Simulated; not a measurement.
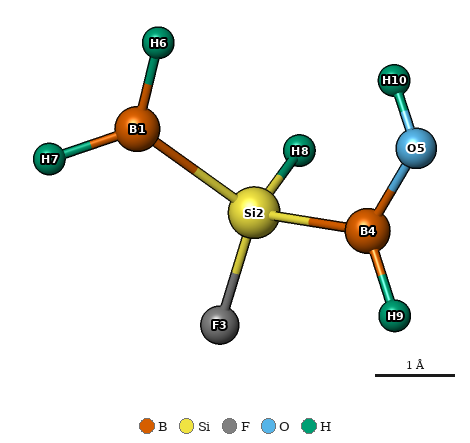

The structure as given in the input (ball-and-stick view, seen at a tilt; atoms are numbered from 1 in the order of the input). Bond lengths as drawn: B–H 1.19 to 1.20 Å, B–O 1.35 Å, B–Si 1.99 to 2.04 Å, F–Si 1.61 Å, H–O 0.96 Å and H–Si 1.50 Å.

# Molecular dynamics of B2SiH5OF

The run: molecular dynamics of B2SiH5OF. Method and program: RKS PBE/def2-SVP.

The geometry comes from this level: PBE0-D4/def2-TZVP. Figures and captions count atoms from 1; the log counts them from 0 in places.

### The input
```yaml
crystal:
  periodic: [false, false, false]
  atoms:
    - {symbol: B, position_ang: [-0.728632, 0.240599, 1.621613]}
    - {symbol: Si, position_ang: [0.246793, -0.860487, 0.282701]}
    - {symbol: F, position_ang: [1.500144, -1.682284, 0.873124]}
    - {symbol: B, position_ang: [0.849847, 0.355895, -1.243214]}
    - {symbol: O, position_ang: [-0.023101, 1.070176, -1.983359]}
    - {symbol: H, position_ang: [-1.705859, 0.824296, 1.241522]}
    - {symbol: H, position_ang: [-0.392942, 0.411210, 2.754782]}
    - {symbol: H, position_ang: [-0.721510, -1.861744, -0.266933]}
    - {symbol: H, position_ang: [2.006995, 0.487219, -1.530685]}
    - {symbol: H, position_ang: [-0.948735, 0.964021, -1.746553]}
basis:
  gaussian: {orbitals: def2-SVP}
hamiltonian: {xc: {name: PBE}}
md: {timestep: 1 fs, n_steps: 30, ensemble: nve, temperature: 300, initial_velocities: maxwell_boltzmann, seed: 135}
```

Command:
```bash
dft run in.yaml --threads 4 --pin off --events-out ev --progress --plain --max-ram 10444MiB
```

### The program's output
```
Functional definition: PBE
  name "PBE"
  cite "Perdew, Burke & Ernzerhof, Phys. Rev. Lett. 77, 3865 (1996) doi:10.1103/PhysRevLett.77.3865"
  parent pbe
  parameter kappa = 0.804
  parameter beta = 0.06672455060314922
  exchange = pbe_x(kappa = kappa, mu = beta*pi^2/3)
  correlation = pbe_c(beta = beta)
1085 factors; their error is unknown
mean field evaluation 1: about -14051.9224 eV, gradient 5.5e1 eV
mean field evaluation 2: about -14030.0923 eV, gradient 1.2e2 eV
mean field evaluation 4: about -14057.9221 eV, gradient 6.7e0 eV
mean field evaluation 8: about -14058.0132 eV, gradient 2.0e-1 eV
mean field evaluation 16: about -14057.9540 eV, gradient 2.0e-4 eV
mean field -14057.95401198 eV, -516.6202811167 hartree, gradient 2.7e-5 eV, S^2 0.000000; 0 other end points of the search recorded, 0 dependent functions left out
the calculation of the forces begins
reference -14057.95404915 eV, -516.6202824827 hartree; 23, 23 occupied and 76, 76 virtual orbitals, 1085 factors
md step     0: t =     0.00 fs  T =   300.0 K  F+E_penalty+E_count = -14057.95401198 eV  E_kin = 0.310224 eV  conserved = -14057.64378798 eV  (27 SCF iters)
these checks for a lower state are left out or cut short: starts, cluster_reference, orbital_swaps, neighbouring_geometries, increment
1085 factors; their error is unknown
mean field -14057.94509610 eV, -516.6199534643 hartree, gradient 1.6e-5 eV, S^2 0.000000; 0 other end points of the search recorded, 0 dependent functions left out
the calculation of the forces begins
reference -14057.94513347 eV, -516.6199548376 hartree; 23, 23 occupied and 76, 76 virtual orbitals, 1085 factors
md step     1: t =     1.00 fs  T =   292.2 K  F+E_penalty+E_count = -14057.94509610 eV  E_kin = 0.302181 eV  conserved = -14057.64291529 eV  (30 SCF iters)
[... from here on the SCF iterations and repeated set-up lines of each step are left out, up to the last step ...]
md step     2: t =     2.00 fs  T =   255.1 K  F+E_penalty+E_count = -14057.90362781 eV  E_kin = 0.263814 eV  conserved = -14057.63981412 eV  (30 SCF iters)
md step     3: t =     3.00 fs  T =   227.3 K  F+E_penalty+E_count = -14057.87369090 eV  E_kin = 0.235003 eV  conserved = -14057.63868792 eV  (29 SCF iters)
md step     4: t =     4.00 fs  T =   224.8 K  F+E_penalty+E_count = -14057.87266616 eV  E_kin = 0.232421 eV  conserved = -14057.64024512 eV  (30 SCF iters)
md step     5: t =     5.00 fs  T =   227.5 K  F+E_penalty+E_count = -14057.87763279 eV  E_kin = 0.235272 eV  conserved = -14057.64236104 eV  (30 SCF iters)
md step     6: t =     6.00 fs  T =   210.9 K  F+E_penalty+E_count = -14057.85944797 eV  E_kin = 0.218074 eV  conserved = -14057.64137394 eV  (31 SCF iters)
md step     7: t =     7.00 fs  T =   190.9 K  F+E_penalty+E_count = -14057.83528712 eV  E_kin = 0.197361 eV  conserved = -14057.63792654 eV  (31 SCF iters)
md step     8: t =     8.00 fs  T =   205.3 K  F+E_penalty+E_count = -14057.85151867 eV  E_kin = 0.212260 eV  conserved = -14057.63925904 eV  (30 SCF iters)
md step     9: t =     9.00 fs  T =   239.0 K  F+E_penalty+E_count = -14057.89018159 eV  E_kin = 0.247174 eV  conserved = -14057.64300729 eV  (31 SCF iters)
md step    10: t =    10.00 fs  T =   247.1 K  F+E_penalty+E_count = -14057.89830990 eV  E_kin = 0.255480 eV  conserved = -14057.64283000 eV  (31 SCF iters)
md step    11: t =    11.00 fs  T =   227.0 K  F+E_penalty+E_count = -14057.87515245 eV  E_kin = 0.234724 eV  conserved = -14057.64042822 eV  (31 SCF iters)
md step    12: t =    12.00 fs  T =   209.8 K  F+E_penalty+E_count = -14057.85597109 eV  E_kin = 0.216962 eV  conserved = -14057.63900955 eV  (30 SCF iters)
md step    13: t =    13.00 fs  T =   215.3 K  F+E_penalty+E_count = -14057.86257244 eV  E_kin = 0.222674 eV  conserved = -14057.63989866 eV  (30 SCF iters)
md step    14: t =    14.00 fs  T =   232.1 K  F+E_penalty+E_count = -14057.88192413 eV  E_kin = 0.239994 eV  conserved = -14057.64193048 eV  (30 SCF iters)
md step    15: t =    15.00 fs  T =   237.3 K  F+E_penalty+E_count = -14057.88681850 eV  E_kin = 0.245345 eV  conserved = -14057.64147310 eV  (30 SCF iters)
md step    16: t =    16.00 fs  T =   237.8 K  F+E_penalty+E_count = -14057.88534990 eV  E_kin = 0.245904 eV  conserved = -14057.63944614 eV  (31 SCF iters)
md step    17: t =    17.00 fs  T =   251.3 K  F+E_penalty+E_count = -14057.90162738 eV  E_kin = 0.259841 eV  conserved = -14057.64178662 eV  (29 SCF iters)
md step    18: t =    18.00 fs  T =   251.1 K  F+E_penalty+E_count = -14057.90359442 eV  E_kin = 0.259670 eV  conserved = -14057.64392458 eV  (30 SCF iters)
md step    19: t =    19.00 fs  T =   211.7 K  F+E_penalty+E_count = -14057.86036018 eV  E_kin = 0.218887 eV  conserved = -14057.64147284 eV  (30 SCF iters)
md step    20: t =    20.00 fs  T =   160.9 K  F+E_penalty+E_count = -14057.80461484 eV  E_kin = 0.166392 eV  conserved = -14057.63822310 eV  (30 SCF iters)
md step    21: t =    21.00 fs  T =   142.2 K  F+E_penalty+E_count = -14057.78460253 eV  E_kin = 0.147021 eV  conserved = -14057.63758159 eV  (31 SCF iters)
md step    22: t =    22.00 fs  T =   164.8 K  F+E_penalty+E_count = -14057.81029054 eV  E_kin = 0.170371 eV  conserved = -14057.63991951 eV  (31 SCF iters)
md step    23: t =    23.00 fs  T =   197.3 K  F+E_penalty+E_count = -14057.84670128 eV  E_kin = 0.203974 eV  conserved = -14057.64272701 eV  (30 SCF iters)
md step    24: t =    24.00 fs  T =   205.7 K  F+E_penalty+E_count = -14057.85473405 eV  E_kin = 0.212749 eV  conserved = -14057.64198499 eV  (30 SCF iters)
md step    25: t =    25.00 fs  T =   199.2 K  F+E_penalty+E_count = -14057.84573134 eV  E_kin = 0.205942 eV  conserved = -14057.63978936 eV  (30 SCF iters)
md step    26: t =    26.00 fs  T =   199.7 K  F+E_penalty+E_count = -14057.84819370 eV  E_kin = 0.206527 eV  conserved = -14057.64166654 eV  (30 SCF iters)
md step    27: t =    27.00 fs  T =   190.9 K  F+E_penalty+E_count = -14057.83994856 eV  E_kin = 0.197384 eV  conserved = -14057.64256476 eV  (30 SCF iters)
md step    28: t =    28.00 fs  T =   163.5 K  F+E_penalty+E_count = -14057.80894962 eV  E_kin = 0.169036 eV  conserved = -14057.63991325 eV  (31 SCF iters)
md step    29: t =    29.00 fs  T =   148.1 K  F+E_penalty+E_count = -14057.79124050 eV  E_kin = 0.153134 eV  conserved = -14057.63810642 eV  (31 SCF iters)
these checks for a lower state are left out or cut short: starts, cluster_reference, orbital_swaps, neighbouring_geometries, increment
1085 factors; their error is unknown
mean field -14057.81338928 eV, -516.6151133278 hartree, gradient 1.6e-5 eV, S^2 0.000000; 0 other end points of the search recorded, 0 dependent functions left out
the calculation of the forces begins
reference -14057.81342628 eV, -516.6151146876 hartree; 23, 23 occupied and 76, 76 virtual orbitals, 1085 factors
1085 factors; their error is unknown
mean field evaluation 256: about -14057.8694 eV, gradient 9.7e-1 eV
mean field -14057.81338928 eV, -516.6151133278 hartree, gradient 1.6e-5 eV, S^2 0.000000; 1 other end points of the search recorded, 0 dependent functions left out
the calculation of the forces begins
reference -14057.81342628 eV, -516.6151146876 hartree; 23, 23 occupied and 76, 76 virtual orbitals, 1085 factors
md step    30: t =    30.00 fs  T =   168.2 K  F+E_penalty+E_count = -14057.81338928 eV  E_kin = 0.173966 eV  conserved = -14057.63942303 eV  (29 SCF iters)
```

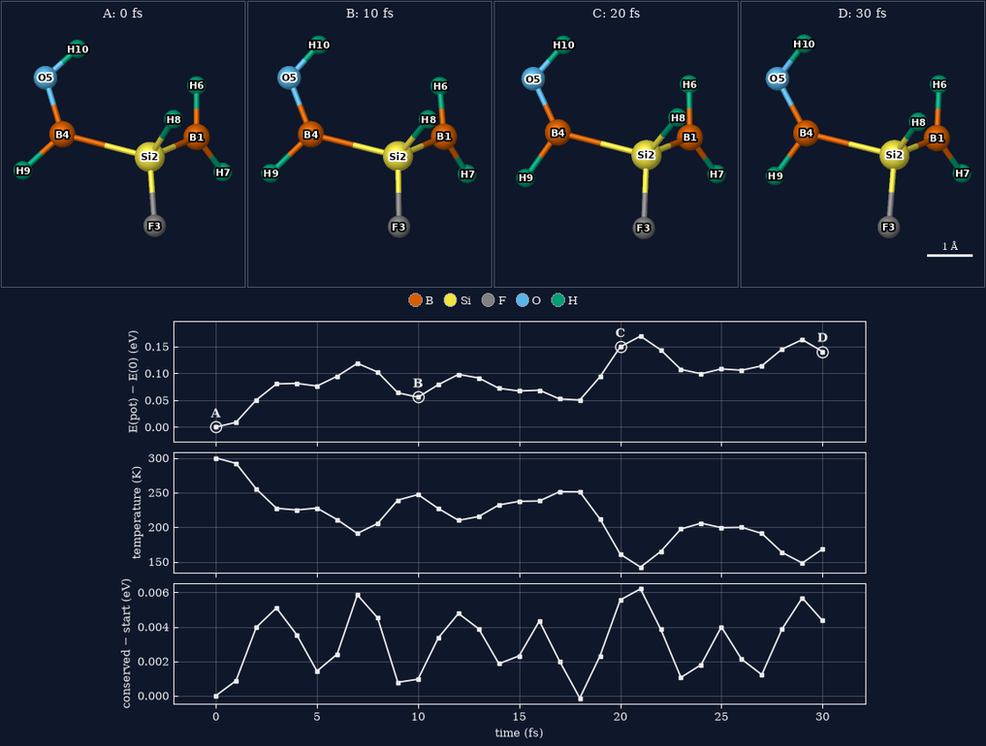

Frames of the molecular dynamics (ball-and-stick, seen at an oblique angle) above the curves, on which the letters mark them. The trajectory kept here has 31 frames over 30 fs. The temperature starts at 300 K, ranges from 142 to 300 K and averages 196 K over the second half. The potential energy ends 0.141 eV above its first value. The conserved quantity stays within 0.0063 eV. After an unweighted best fit of the last frame on the first, the root-mean-square displacement is 0.22 Å, and H10 has moved furthest (0.41 Å).

```
Total energy: -14057.81342628 eV, -516.6151146876 hartree
Atom 0 at    -0.702939     0.287108     1.687064 Å, force    -0.462801    -0.486597    -0.030527 eV/Å
Atom 1 at     0.151256    -0.924501     0.339519 Å, force     1.432033     1.149248     0.342665 eV/Å
Atom 2 at     1.593245    -1.661509     0.785383 Å, force    -0.687721     0.218329    -0.083353 eV/Å
Atom 3 at     0.769423     0.403737    -1.134423 Å, force    -0.827412     0.259587    -0.703856 eV/Å
Atom 4 at     0.072335     1.096219    -2.111846 Å, force    -1.104981    -1.255211     0.728646 eV/Å
Atom 5 at    -1.752059     0.810618     1.302169 Å, force     0.279911    -0.025274     0.067241 eV/Å
Atom 6 at    -0.341115     0.506559     2.827850 Å, force     0.140324     0.149713    -0.142398 eV/Å
Atom 7 at    -0.737817    -1.953377    -0.156378 Å, force    -0.777045    -0.811836    -0.344274 eV/Å
Atom 8 at     1.947646     0.618851    -1.117387 Å, force     0.518627     0.224333     0.011624 eV/Å
Atom 9 at    -0.899401     0.809159    -2.162746 Å, force     1.489066     0.577708     0.154233 eV/Å
Dipole moment:    -0.551722     0.095552    -0.177446 e Å
```

### Trajectory as extended XYZ (Å, eV, eV/Å), 10 of the 31 frames kept, from step=0 to step=30
```
10
Properties=species:S:1:pos:R:3:forces:R:3 step=0 time_fs=0.0 energy=-14057.95401 temperature=300.0
B    -0.7286    0.2406    1.6216    0.1981  -0.2771  -0.3301
Si    0.2468   -0.8605    0.2827   -0.8350   0.7813  -0.2121
F     1.5001   -1.6823    0.8731    1.1154  -0.7085   0.4930
B     0.8498    0.3559   -1.2432   -0.2636  -0.1596   0.2210
O    -0.0231    1.0702   -1.9834    0.4758   0.3082  -0.4273
H    -1.7059    0.8243    1.2415   -0.4017   0.2425  -0.1592
H    -0.3929    0.4112    2.7548    0.1633   0.0724   0.4720
H    -0.7215   -1.8617   -0.2669   -0.2431  -0.2027  -0.1595
H     2.0070    0.4872   -1.5307    0.4655   0.0417  -0.1031
H    -0.9487    0.9640   -1.7466   -0.6747  -0.0984   0.2053
10
Properties=species:S:1:pos:R:3:forces:R:3 step=3 time_fs=3.0 energy=-14057.87369 temperature=227.3
B    -0.7294    0.2336    1.6263   -0.1396   0.3301  -0.3514
Si    0.2416   -0.8664    0.2900   -1.6857   0.0098  -0.5942
F     1.5074   -1.6766    0.8623    1.1470  -0.7705   0.5195
B     0.8482    0.3542   -1.2229   -1.2134   0.2321  -0.2010
O    -0.0128    1.0732   -2.0019   -1.4235  -0.1142   0.4782
H    -1.7022    0.8739    1.2228    0.1279  -0.1898   0.1096
H    -0.3593    0.4340    2.7544    0.0100  -0.0086   0.2833
H    -0.8110   -1.9241   -0.2286    0.5831   0.5697   0.1714
H     1.9831    0.5427   -1.4918    0.9413  -0.0042  -0.1315
H    -1.0006    1.0019   -1.7773    1.6529  -0.0543  -0.2840
10
Properties=species:S:1:pos:R:3:forces:R:3 step=7 time_fs=7.0 energy=-14057.83529 temperature=190.9
B    -0.7316    0.2291    1.6295    0.1438   0.8099   0.3576
Si    0.2268   -0.8743    0.2971   -1.3524  -0.3372  -0.3478
F     1.5248   -1.6742    0.8513    0.7075  -0.5142   0.3207
B     0.8341    0.3559   -1.1996    0.1284   0.9523  -1.0657
O    -0.0060    1.0763   -2.0234    2.3052  -0.1978   0.2039
H    -1.6806    0.9129    1.2134    0.1987  -0.3642   0.2103
H    -0.3188    0.4599    2.7778   -0.3197  -0.1944  -0.4401
H    -0.8546   -1.9345   -0.1576    0.6700   0.5601   0.0754
H     2.0413    0.6084   -1.4485   -0.6508  -0.4055   0.2796
H    -0.9280    1.0396   -1.8398   -1.8307  -0.3089   0.4061
10
Properties=species:S:1:pos:R:3:forces:R:3 step=10 time_fs=10.0 energy=-14057.89831 temperature=247.1
B    -0.7322    0.2326    1.6343    0.6216   0.4155   0.2573
Si    0.2109   -0.8813    0.3011   -0.0853   0.1994   0.1550
F     1.5419   -1.6753    0.8449    0.1933  -0.2132   0.1127
B     0.8230    0.3651   -1.1910    0.2698   0.7639  -0.8411
O     0.0078    1.0774   -2.0375   -0.3350  -0.1678   0.5916
H    -1.6468    0.9088    1.2257   -0.3701   0.0080  -0.0163
H    -0.3160    0.4625    2.7618   -0.2038  -0.1283  -0.0816
H    -0.8236   -1.8887   -0.0969   -0.0980  -0.2560  -0.3099
H     2.0411    0.6225   -1.3937   -0.7174  -0.3922   0.2150
H    -0.9674    1.0412   -1.8633    0.7247  -0.2294  -0.0828
10
Properties=species:S:1:pos:R:3:forces:R:3 step=13 time_fs=13.0 energy=-14057.86257 temperature=215.3
B    -0.7281    0.2394    1.6409    0.4846   0.0800  -0.3310
Si    0.1947   -0.8876    0.3056    1.1117   0.7675   0.4943
F     1.5598   -1.6774    0.8390   -0.3203   0.0786  -0.0857
B     0.8134    0.3802   -1.1890   -0.5716   0.0625  -0.1715
O     0.0212    1.0776   -2.0487   -1.0767   0.0317   0.3879
H    -1.6420    0.9036    1.2375   -0.5227   0.1374  -0.1066
H    -0.3294    0.4549    2.7415    0.0856   0.0459   0.6217
H    -0.8013   -1.8650   -0.0624   -0.8003  -0.9756  -0.5827
H     1.9875    0.6049   -1.3217    0.4271  -0.0714  -0.0467
H    -0.9670    1.0228   -1.8895    1.1827  -0.1567  -0.1796
10
Properties=species:S:1:pos:R:3:forces:R:3 step=17 time_fs=17.0 energy=-14057.90163 temperature=251.3
B    -0.7179    0.2504    1.6463   -0.2421   0.3704   0.0935
Si    0.1779   -0.8931    0.3136    0.6865  -0.3187   0.0726
F     1.5811   -1.6795    0.8305   -0.8885   0.3873  -0.2915
B     0.7938    0.4003   -1.1877   -0.1194  -0.6522   0.5199
O     0.0351    1.0788   -2.0614    1.1673   0.5078  -0.3624
H    -1.6903    0.9058    1.2445    0.2328  -0.2755   0.1361
H    -0.3393    0.4495    2.7842   -0.0284   0.0267   0.0008
H    -0.8559   -1.9406   -0.0843    0.1972   0.0743  -0.1089
H     1.9767    0.5742   -1.2322    0.5460   0.1249  -0.1602
H    -0.8969    0.9728   -1.9375   -1.5515  -0.2450   0.0999
10
Properties=species:S:1:pos:R:3:forces:R:3 step=20 time_fs=20.0 energy=-14057.80461 temperature=160.9
B    -0.7117    0.2616    1.6507   -0.3336   0.2264   0.6995
Si    0.1680   -0.8979    0.3200    0.4375  -0.9004  -0.2041
F     1.5926   -1.6791    0.8226   -1.1547   0.5117  -0.3596
B     0.7776    0.4099   -1.1825    1.2630  -0.8644   0.8555
O     0.0497    1.0822   -2.0726   -2.0519   0.1796  -0.2556
H    -1.7132    0.8858    1.2598    0.3560  -0.2395   0.1236
H    -0.3473    0.4490    2.8253   -0.1237  -0.0014  -0.6049
H    -0.8905   -2.0036   -0.1176    0.7503   0.7247   0.2048
H     2.0220    0.5622   -1.1808   -0.6507   0.0900  -0.1981
H    -0.9445    0.9167   -1.9686    1.5078   0.2733  -0.2611
10
Properties=species:S:1:pos:R:3:forces:R:3 step=23 time_fs=23.0 energy=-14057.84670 temperature=197.3
B    -0.7079    0.2742    1.6602   -0.0800  -0.3877   0.4754
Si    0.1596   -0.9052    0.3259    0.6368  -0.6566  -0.1760
F     1.5989   -1.6764    0.8131   -1.2251   0.5320  -0.3550
B     0.7705    0.4128   -1.1708    1.1939  -0.6747   0.5811
O     0.0555    1.0868   -2.0852   -0.3205   0.0819  -0.0939
H    -1.7095    0.8474    1.2844   -0.1054   0.1181  -0.0977
H    -0.3638    0.4493    2.8208    0.0790   0.1100  -0.2373
H    -0.8650   -2.0091   -0.1351    0.5935   0.6181   0.2212
H     2.0192    0.5586   -1.1462   -0.7222   0.1407  -0.1962
H    -0.8960    0.8794   -2.0184   -0.0499   0.1183  -0.1215
10
Properties=species:S:1:pos:R:3:forces:R:3 step=27 time_fs=27.0 energy=-14057.83995 temperature=190.9
B    -0.7041    0.2858    1.6771   -0.2013  -0.8383  -0.4396
Si    0.1520   -0.9175    0.3332    1.5303   0.7731   0.3143
F     1.5988   -1.6691    0.7980   -1.0152   0.4020  -0.2330
B     0.7728    0.4089   -1.1491   -0.8523  -0.2156  -0.2545
O     0.0633    1.0937   -2.1021    0.3251  -0.5152   0.5474
H    -1.7212    0.8135    1.3031   -0.2456   0.2426  -0.1604
H    -0.3699    0.4674    2.7996    0.3827   0.2842   0.5847
H    -0.7691   -1.9525   -0.1364   -0.5592  -0.5980  -0.2564
H     1.9463    0.5757   -1.1244    0.8103   0.3368  -0.0806
H    -0.8750    0.8346   -2.1005   -0.1748   0.1284  -0.0219
10
Properties=species:S:1:pos:R:3:forces:R:3 step=30 time_fs=30.0 energy=-14057.81339 temperature=168.2
B    -0.7029    0.2871    1.6871   -0.4628  -0.4866  -0.0305
Si    0.1513   -0.9245    0.3395    1.4320   1.1492   0.3427
F     1.5932   -1.6615    0.7854   -0.6877   0.2183  -0.0834
B     0.7694    0.4037   -1.1344   -0.8274   0.2596  -0.7039
O     0.0723    1.0962   -2.1118   -1.1050  -1.2552   0.7286
H    -1.7521    0.8106    1.3022    0.2799  -0.0253   0.0672
H    -0.3411    0.5066    2.8279    0.1403   0.1497  -0.1424
H    -0.7378   -1.9534   -0.1564   -0.7770  -0.8118  -0.3443
H     1.9476    0.6189   -1.1174    0.5186   0.2243   0.0116
H    -0.8994    0.8092   -2.1627    1.4891   0.5777   0.1542
```

### Summary

```tsv
quantity	value
outcome	finished
mean temperature over the second half	196 K
trajectory	30 steps, 30 fs
ensemble	nve
temperature in the input	300 K
time step	1 fs
potential energy (last step)	−14057.8134 eV
SCF solution under orbital rotations (last step)	stable
largest force (length of the vector) (last step)	1.868 eV/Å
dipole moment (last step)	2.82 D
hardware	4 threads of Arm Neoverse V2, 23 GiB of memory available, shared host
wall time	23 s (CPU time 86 s)
peak memory	0.13 GiB
```

So short a trajectory is not equilibrated.
